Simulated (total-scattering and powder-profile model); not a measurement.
# Reading crystallite size from peak widths: ScCl

ScCl, trigonal, space group R3̄m (No. 166), a = 3.473 Å and c = 26.710 Å. The lines were simulated for Cu Kα₁ and Kα₂ radiation with everything equal but the crystallites: large ones, ones of 20 nm and 8 nm, and ones with a microstrain of 0.2 %. The left panel shows the shape that the simulation gives one line, without its neighbours; the right one shows the widths of all lines. All widths are those of the Kα₁ line alone; the Kα₂ line beside it widens the peak that is measured.

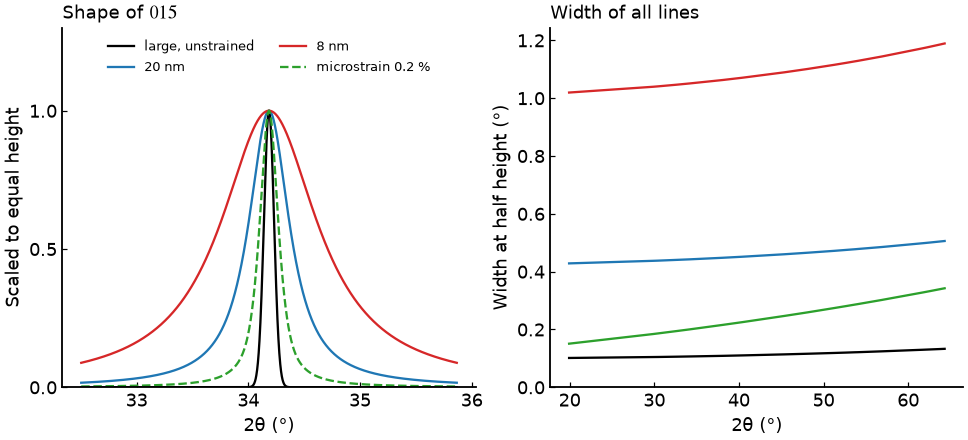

(015) at 34.2° is 0.106° wide for large, unstrained crystallites, which is the instrument's share, and 1.051° for crystallites of 8 nm. Scherrer's formula D = 0.9λ/(β cos θ), with the difference of 0.944° as β, gives 8.8 nm against the 8 nm put in; the two widths don't simply add, since the instrument's part is Gaussian and that of the size Lorentzian. Microstrain, a spread of the lattice constants, broadens lines by 4ε tan θ and so acts most at high angles (0.151° to 0.342° wide over this range at 0.2 %), while the size broadens them by 1/cos θ, nearly evenly at low angles. That difference tells the two apart.
